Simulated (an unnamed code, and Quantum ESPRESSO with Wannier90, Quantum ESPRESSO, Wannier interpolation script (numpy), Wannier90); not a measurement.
## Fe in the unnamed code and in Quantum ESPRESSO with Wannier90

The same cell of Fe goes through two programs. Which numbers are robust?

Main program and level: unnamed code, and Quantum ESPRESSO with Wannier90; PBEsol, plane waves, spinors with spin–orbit coupling; Wannier interpolation.

**What experiment says.** Anomalous Hall conductivity: 1032 S/cm (counted along the magnetisation); bulk iron, as quoted in X. Wang, D. Vanderbilt, J. R. Yates and I. Souza, arXiv:0708.0858 (2007), Table II.

Most raw output is cut from this account.

The database entry behind the starting cell differs from later determinations by our own check (an axis about 0.7 % long against later determinations), so it need not match the best structure at ambient conditions.

### Step 1. Set-up

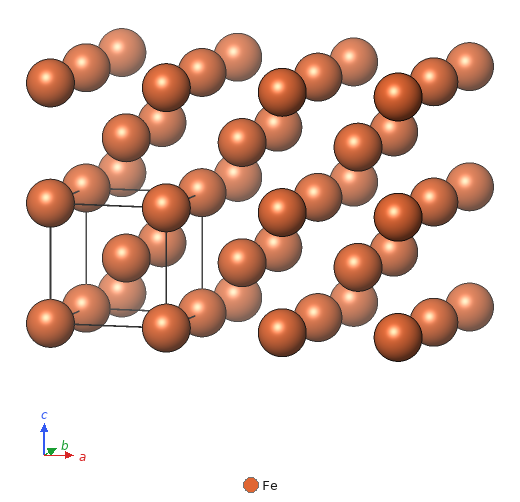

The cell as given, slightly off an axis (iron orange). 3×2×2 cells are drawn. This picture shows the conventional cell, with its axes. Some periodic images of atoms are drawn too.

The cell is taken from the Crystallography Open Database. 

### Step 2. SCF on spinors, the unnamed code

Without spin–orbit coupling the anomalous Hall conductivity of a collinear magnet vanishes, so the run uses two-component states. It also sets the energy scale for the windows of the Wannier step. With the coupling on, the direction of the moments lowers the symmetry and decides which components may be finite. A path through the zone is solved too, as a test for the model.

Starting order: parallel moments, majority spin along (0.00, 0.00, 1.00).

The input, input.yaml:

```yaml
crystal:
  lattice:
    - [-1.443, 1.443, 1.443]
    - [1.443, -1.443, 1.443]
    - [1.443, 1.443, -1.443]
  atoms:
    - { symbol: Fe, position: [0.0, 0.0, 0.0], spin: 2.8, spin_axis: [0.0, 0.0, 1.0] }
kpoints:
  mp_grid: { grid: [10, 10, 10] }
  band_path:
    path:
      - [0.0, 0.0, 0.0]
      - [0.5, -0.5, 0.5]
      - [0.0, 0.0, 0.5]
      - [0.0, 0.0, 0.0]
      - [0.25, 0.25, 0.25]
      - [0.5, -0.5, 0.5]
    npoints: 15
scf:
  occupations: { method: fermi_dirac, width: 0.05 }
  n_extra_bands: 12
  max_iter: 120
hamiltonian:
  xc: pbesol
  pseudopotentials: { kind: nc_fr }
magnetization:
  noncollinear: true
  spin_orbit: true
basis:
  ecutwfc: 980.0
output:
  write_bands: true
  eigenvalues: true
checkpoint:
  write: ck
```

Command:

```bash
> dft run input.yaml --threads 2 --pin off --max-ram 6144MiB --backend cpu --events-out ev --progress --plain --runs-dir out
```

It took 19 s on 2 threads of Arm Neoverse V2, shared host; peak memory 0.4 GiB; 38 s of CPU time.

Numbers from this step:

```yaml
fermi_energy: 17.11 eV
magnetization: 2.261 μB
```

The run ends ferromagnetic, in the typed pattern.

The cutoff lies under the one recommended for these potentials, to save time; total energies need not be converged at it.

### Step 3. Wannier functions

Hall sums need up to millions of k-points, far too many to solve directly. Wannier functions carry the Hamiltonian from a coarse mesh to any point. States in the frozen window are kept exactly on the mesh, and the wide outer window gives the s and p orbitals states to project on.

Trial orbitals: Fe 4s, Fe 4p and Fe 3d (18 spinor functions). The windows are counted from the Fermi energy of the run before: outer to 47.4 eV above it, frozen to 3.0 eV.

input.yaml, the sections that differ from step 2:

```yaml
kpoints:
  mp_grid: { grid: [10, 10, 10] }
checkpoint:
  read: ck
  post_process_only: true
output:
  wannier:
    kmesh: [7, 7, 7]
    projections:
      - { species: Fe, l: s, shell: 4 }
      - { species: Fe, l: p, shell: 4 }
      - { species: Fe, l: d, shell: 3 }
    seedname: w
    disentanglement: { window: [8.8, 64.52], frozen_window: [8.8, 20.11] }
# crystal, scf, hamiltonian, magnetization, basis: as in step 2
```

Elapsed: 36 s, on 2 threads; peak memory 1.1 GiB; 68 s of CPU time.

The run warns that some states missed the solver's threshold; the test on the path below shows whether that reached the model.

The run wrote the overlaps, projections and energies for the next step.

### Step 4. Interpolation on dense meshes

Now the model is summed over the zone. Several meshes show the convergence; the finer ones use the symmetry of the state to skip equivalent points.

A script picks the subspace from the projections, lowers the spread by a short descent, and takes spin and orbital operators from the orthonormalised projections. Pairs of states closer than 0.02 eV are damped in the spin and orbital sums (the key broadening serves the optics alone). Meshes are rounded to multiples of the Wannier mesh, and the results are averaged over the point group, which imposes its zeros and equalities. The tops of the windows are set anew from the energies on the Wannier mesh. The key l_leaves_out drops the listed p shells from the orbital operator. Vectors are given as (σ_yz, σ_zx, σ_xy). The axis is that of the majority spin, which the programs print as a positive magnetization (up less down electrons); the magnetic moment of electrons points against their spin, so papers that count along it give the other sign.

The input, berry.in:

```
seed = w
model = projections
fermi_energy = 17.10912
temperature = 300
threads = 2
electrons = 8
moments = -0.000 -0.000 2.240
meshes = 35 35 35  70 70 70  105 105 105
reduce_mesh = true
outer_window = 8.8 61.87
frozen_window = 8.8 20.11
subspace_iterations = 15
spread_steps = 150
start = atomic
l_leaves_out = 2  # p shells of the metals
broadening = 0.1
plane = -0.5 -0.5 -0.0  1 0 0  0 1 0
plane_points = 61
node_window = 0.2
node_mesh = 14
tight_binding_limit = true
bands_file = bands.tsv
path = 0 0 0  0.5 -0.5 0.5  -0 0 0.5  0 0 0  0.25 0.25 0.25  0.5 -0.5 0.5
check_window = 1.5
```

Command:

```bash
> python berry.py berry.in
```

Elapsed: 60 s, on 2 threads; peak memory 0.64 GiB; 1.8 min of CPU time.

The model follows the run's bands within 1.5 eV of the Fermi energy to 7.0 meV r.m.s. and 26 meV at worst, inside the 50 and 400 meV that were set as limits.

On the meshes from coarse to fine the Hall conductivity along the spin axis at 300 K reads -732, -666 and -756 S/cm. The last step changes it by about 12 %, so the sum is not converged.

On the meshes from coarse to fine the spin Hall component z:xy at 300 K reads 74, 66 and 85 (hbar/e) S/cm. The last step changes it by about 22 %, so the sum is not converged.

T = 300 K, mesh [105, 105, 105]. The anomalous Hall conductivity, xy by shift of the Fermi energy, zero at the neutral filling:

```csv
shift of the Fermi energy (eV),"anomalous Hall conductivity, xy (S/cm)"
-1.4,451
-1.2,-441
-1.0,-1634
-0.8,398
-0.6,316
-0.4,-277
-0.2,-582
0.0,-755
0.2,-5264
0.4,-493
0.6,-394
0.8,-372
1.0,-352
1.2,-394
1.4,-419
```

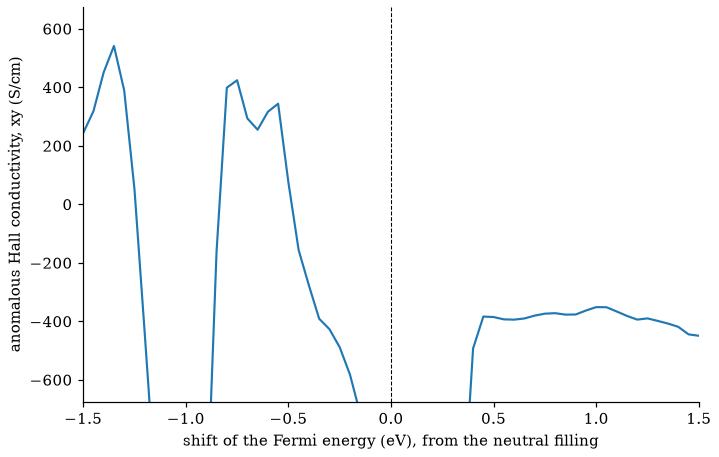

Anomalous Hall conductivity, xy against shift of the Fermi energy. Below 1 eV the curve runs off the scale.

T = 300 K, mesh [105, 105, 105]. The spin Hall conductivity, z:xy by shift of the Fermi energy, zero at the neutral filling:

```csv
shift of the Fermi energy (eV),"spin Hall conductivity, z:xy ((hbar/e) S/cm)"
-1.50,-195
-1.25,-316
-1.00,249
-0.75,-2.3
-0.50,-9.9
-0.25,133
0.00,85.3
0.25,1.5
0.50,-91.9
0.75,-87.7
1.00,-54.6
1.25,-23.1
1.50,32.6
```

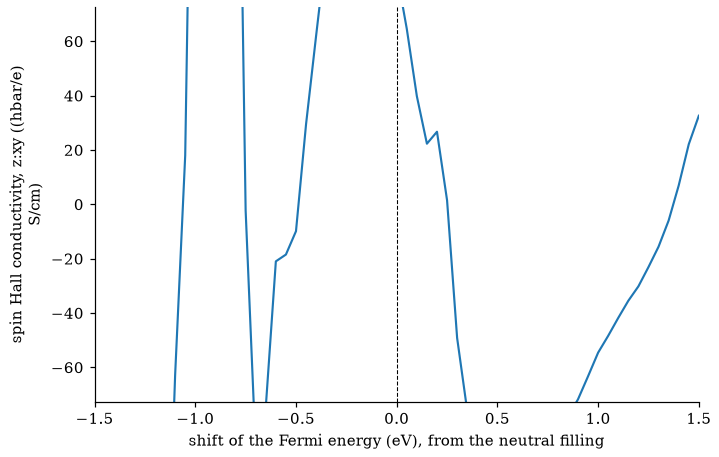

Spin Hall conductivity, z:xy against shift of the Fermi energy. Below 1 eV the curve runs off the scale.

### Step 5. SCF on spinors, Quantum ESPRESSO

The second program starts from the same cell and the same pattern of moments (typed as fractions of the valence charge, somewhat larger).

Starting order: parallel moments, majority spin along (0.00, 0.00, 1.00).

The input, scf.in:

```
&control
  calculation = 'scf', prefix = 'w', outdir = './tmp', pseudo_dir = './pseudo'
/
&system
  ibrav = 0, nat = 1, ntyp = 1
  ecutwfc = 77
  occupations = 'smearing', smearing = 'fd', degauss = 0.003675
  nbnd = 29
  noncolin = .true., lspinorb = .true.
  starting_magnetization(1) = 0.262, angle1(1) = 0.0000, angle2(1) = 0.0000
/
&electrons
  conv_thr = 1e-09, mixing_beta = 0.4, mixing_mode = 'plain', electron_maxstep = 100
/
CELL_PARAMETERS angstrom
 -1.44300000 1.44300000 1.44300000
 1.44300000 -1.44300000 1.44300000
 1.44300000 1.44300000 -1.44300000
ATOMIC_SPECIES
 Fe 1.0 Fe.upf
ATOMIC_POSITIONS crystal
 Fe 0.00000000 0.00000000 0.00000000
K_POINTS automatic
 10 10 10 0 0 0
```

Command:

```bash
> OMP_NUM_THREADS=1 mpirun -n 2 pw.x -nk 2 -in scf.in > scf.out
```

Read from the output:

| Property | Result |
| --- | --- |
| Fermi energy | 17.11 eV |
| magnetization | 0, 0, 2.26 μB |
| absolute magnetization | 2.41 μB |

The run ends ferromagnetic, in the typed pattern.

### Step 6. States on the Wannier mesh

This interface needs every point of a uniform mesh, without symmetry, and many empty states for the outer window.

The input, nscf.in:

```
&control
  calculation = 'nscf', prefix = 'w', outdir = './tmp', pseudo_dir = './pseudo', verbosity = 'low'
/
&system
  ibrav = 0, nat = 1, ntyp = 1
  ecutwfc = 77
  occupations = 'smearing', smearing = 'fd', degauss = 0.003675
  nbnd = 46
  noncolin = .true., lspinorb = .true.
  starting_magnetization(1) = 0.262, angle1(1) = 0.0000, angle2(1) = 0.0000
  nosym = .true., noinv = .true.
/
&electrons
  conv_thr = 1e-09, mixing_beta = 0.4, mixing_mode = 'plain', electron_maxstep = 100, diago_full_acc = .true.
/
CELL_PARAMETERS angstrom
 -1.44300000 1.44300000 1.44300000
 1.44300000 -1.44300000 1.44300000
 1.44300000 1.44300000 -1.44300000
ATOMIC_SPECIES
 Fe 1.0 Fe.upf
ATOMIC_POSITIONS crystal
 Fe 0.00000000 0.00000000 0.00000000
K_POINTS crystal
343
 0.0000000000 0.0000000000 0.0000000000 0.00291545
 0.0000000000 0.0000000000 0.1428571429 0.00291545
 0.0000000000 0.0000000000 0.2857142857 0.00291545
 ... (the rest of the uniform mesh)
```

Command:

```bash
> OMP_NUM_THREADS=1 mpirun -n 2 pw.x -nk 2 -in nscf.in > nscf.out
```

### Step 7. The interface to Wannier90

Overlaps between neighbouring points give spreads and the position operator; the spin matrices serve the spin current.

The input, pw2wan.in:

```
&inputpp
  outdir = './tmp', prefix = 'w', seedname = 'w'
  write_mmn = .true., write_amn = .true., write_spn = .true., spn_formatted = .true.
/
```

Command:

```bash
> OMP_NUM_THREADS=1 mpirun -n 2 pw2wannier90.x -in pw2wan.in > pw2wannier90.out
```

### Step 8. Wannier90

The subspace is chosen for smoothness across the zone with the frozen states kept; with no localisation steps the functions are the projections of the trial orbitals on that subspace.

The input, w.win:

```
num_wann = 18
num_bands = 38
exclude_bands = 1-8
dis_win_max = 67.1
dis_froz_max = 20.11
dis_num_iter = 100
dis_conv_tol = 1e-7
dis_mix_ratio = 0.8
num_iter = 0
conv_tol = 1e-6
conv_window = 4
num_print_cycles = 50
guiding_centres = true
spinors = true
spn_formatted = true
write_u_matrices = true
begin projections
f=0.000000,0.000000,0.000000:s;p;d
end projections
begin unit_cell_cart
ang
 -1.44300000 1.44300000 1.44300000
 1.44300000 -1.44300000 1.44300000
 1.44300000 1.44300000 -1.44300000
end unit_cell_cart
begin atoms_frac
Fe 0.00000000 0.00000000 0.00000000
end atoms_frac
mp_grid = 7 7 7
begin kpoints
 0.0000000000 0.0000000000 0.0000000000
 0.0000000000 0.0000000000 0.1428571429
 0.0000000000 0.0000000000 0.2857142857
 ... (the rest of the uniform mesh)
end kpoints
```

Command:

```bash
> OMP_NUM_THREADS=1 mpirun -n 2 wannier90.x w > wannier90.out
```

This step gave:

| Quantity | Value |
| --- | --- |
| gauge-invariant spread | 10.07 Å² |
| diagonal spread | 6.24e-5 Å² |
| off-diagonal spread | 8.276 Å² |
| total spread | 18.35 Å² |

Interpolated by postw90 (geninterp) along a path through the zone, the model misses the run's bands near the Fermi energy by 6.5 meV r.m.s. (52 meV at most).

### Step 9. Sums over the zone

The same sums are made on Wannier90's model.

A script takes Wannier90's subspace and gauge as they are, with no iterations of its own, and reads the exact spin matrices. Pairs of states closer than 0.02 eV are damped in the spin and orbital sums (the key broadening serves the optics alone). Meshes are rounded to multiples of the Wannier mesh, and the results are averaged over the point group, which imposes its zeros and equalities. The key l_leaves_out drops the listed p shells from the orbital operator. Vectors are given as (σ_yz, σ_zx, σ_xy). The axis is that of the majority spin, which the programs print as a positive magnetization (up less down electrons); the magnetic moment of electrons points against their spin, so papers that count along it give the other sign.

The input, berry.in:

```
seed = w
model = wannier90
reduce_mesh = true
fermi_energy = 17.10999
temperature = 300
threads = 2
electrons = 8
moments = 0.000 0.000 2.328
meshes = 35 35 35  70 70 70  105 105 105
outer_window = 8.75 67.1
frozen_window = 8.75 20.11
l_leaves_out = 2  # p shells of the metals
broadening = 0.1
plane = -0.5 -0.0 -0.5  1 0 0  0 0 1
plane_points = 61
node_window = 0.2
node_mesh = 14
```

Command:

```bash
> python berry.py berry.in
```

Run time: 52 s. Hardware: 2 threads; peak memory 0.5 GiB.

The model follows the run's bands within 1.5 eV of the Fermi energy to 6.5 meV r.m.s. and 52 meV at worst, inside the 50 and 400 meV that were set as limits.

On the meshes from coarse to fine the Hall conductivity along the spin axis at 300 K reads -772, -775 and -750 S/cm. The last step changes it by about 3 %.

On the meshes from coarse to fine the spin Hall component z:xy at 300 K reads 84, 63 and 89 (hbar/e) S/cm. The last step changes it by about 29 %, so the sum is not converged.

### Step 10. Side by side

Potentials: norm-conserving in the unnamed code, norm-conserving in Quantum ESPRESSO (the same PseudoDojo files). Cutoffs 980 and 1047.6 eV, self-consistent meshes 10×10×10 and 10×10×10, smearing 0.05 and 0.05 eV.

| quantity | unnamed code | Quantum ESPRESSO |
| --- | --- | --- |
| Hall conductivity along the spin axis (S/cm) | -756 | -750 |
| spin Hall conductivity ((hbar/e) S/cm) | 85 | 89 |
| miss along the path near the Fermi energy, r.m.s. (eV) | 0.006997 | 0.0065 |

The runs together. The anomalous Hall conductivity by shift of the Fermi energy, zero at the neutral filling:

```csv
shift of the Fermi energy (eV),unnamed code (S/cm),Quantum ESPRESSO (S/cm)
-1.4,451,462
-1.2,-441,-471
-1.0,-1634,-1280
-0.8,398,335
-0.6,316,335
-0.4,-277,-294
-0.2,-582,-554
0.0,-755,-750
0.2,-5264,-603
0.4,-493,-406
0.6,-394,-401
0.8,-372,-369
1.0,-352,-350
1.2,-394,-399
1.4,-419,-422
```

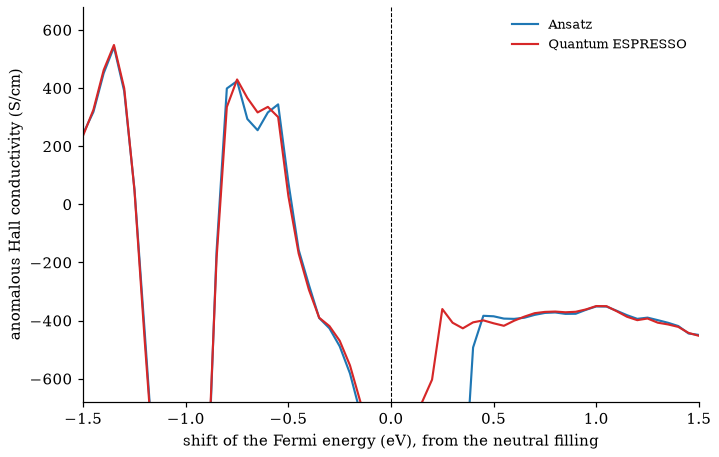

Anomalous Hall conductivity against shift of the Fermi energy. Below 1 eV the curve runs off the scale.

### Step 11. A check by hand

The volume an atom is 12.02 Å³, and its cube root, d = 2.29 Å, serves as a length scale. One conductance quantum over that length gives (e²/h)/d = 3.874×10⁻⁵ S / 2.29×10⁻⁸ cm = 1692 S/cm. The computed -750 S/cm is -0.44 of that. For a sample with a resistivity of 50 μΩ cm (σ = 2×10⁴ S/cm, a value assumed for the example) the Hall angle would be -750/20000 = -3.8 %.

### Step 12. What came out

| Quantity | Value |
| --- | --- |
| Hall conductivity along the spin axis, the unnamed code | -756 S/cm |
| Hall conductivity along the spin axis, Quantum ESPRESSO | -750 S/cm |
| spin Hall conductivity, the unnamed code | 85 (hbar/e) S/cm |
| spin Hall conductivity, Quantum ESPRESSO | 89 (hbar/e) S/cm |

The Hall conductivities, -756 and -750, differ by 0.79 % of the larger, which lies inside the last mesh step of the sums (90), so no difference between the programs is shown. The spin Hall conductivities, 85 and 89, differ by 4.5 % of the larger, which lies inside the last mesh step of the sums (26), so no difference between the programs is shown. In doubt for the unnamed code: the Hall value (not converged in the mesh) and the spin Hall value (not converged in the mesh; on the coarsest mesh the averaging over the point group removed a part that isn't small against it). A shift of the Fermi energy by ±0.1 eV moves the largest component of the unnamed-code model between -849 and -730 S/cm. Narrow spikes in the scan can be artefacts of the mesh. In doubt for Quantum ESPRESSO: the spin Hall value (not converged in the mesh; on the coarsest mesh the averaging over the point group removed a part that isn't small against it). Over the scan the two curves (xy) lie furthest apart at a shift of 0.25 eV (-9548 against -360), which is 96 % of the larger curve's peak. Both models are summed by one script on like meshes, so this tests the states and the Wannier functions, not the sum. The spin operators differ too: projected for the unnamed code, exact for Quantum ESPRESSO. postw90, at 0 K, on coarse meshes and at the typed Fermi energy, gives a Hall vector of (-1, -1, -583) S/cm on 21×21×21 and a spin Hall component z:xy of 59.8 on 21×21×21; sums at 0 K on such meshes scatter, so these are rough checks. The self-consistent runs give net moments of 2.26 and 2.26 μB a cell. In the results only the spin Hall component with the spin along the moments is given; where spin–orbit splittings are small, it also hangs on the damping of close pairs (0.02 eV here). Only the intrinsic part is computed; wherever there are carriers, scattering adds side-jump and skew parts of either sign. The typed magnetic state was kept.

Computed beside measured (counted along the magnetisation):

| run | computed (S/cm) | measured | ratio |
| --- | --- | --- | --- |
| unnamed code | 756 | 1032 | 0.73 |
| Quantum ESPRESSO | 750 | 1032 | 0.73 |

**Verdict.** The last run gives 0.73 of the measured value, the right size but not more. The cited paper computes 753 S/cm itself, close to the value here, so the miss is not peculiar to this run. The direction of the moments in the measurement isn't matched here. Measured values hold side-jump and skew-scattering parts, disorder and temperature, and differ between samples; the intrinsic part is sensitive to where the functional puts states near the Fermi energy.

[Logs and program files are shortened in this print: banners, set-up blocks, solver, clock and traceback lines can be left out without a mark of their own.]

[Logs are printed without paths, hosts, clocks, repeated set-up lines and the standing remarks that a program may print on its own settings, such as how far it seeks lower states.]

[Hosts, paths, dates, database ids (printed as entryN), source tags and the programs' standing remarks are cut or masked in the printed files.]

[Where a cell is said to come from a database of computed structures, the database is the Materials Project.]

[Lattice constants of own cells that a recipe calls measured were typed without a cited source.]

[This study's Quantum ESPRESSO runs used version 7.5.]
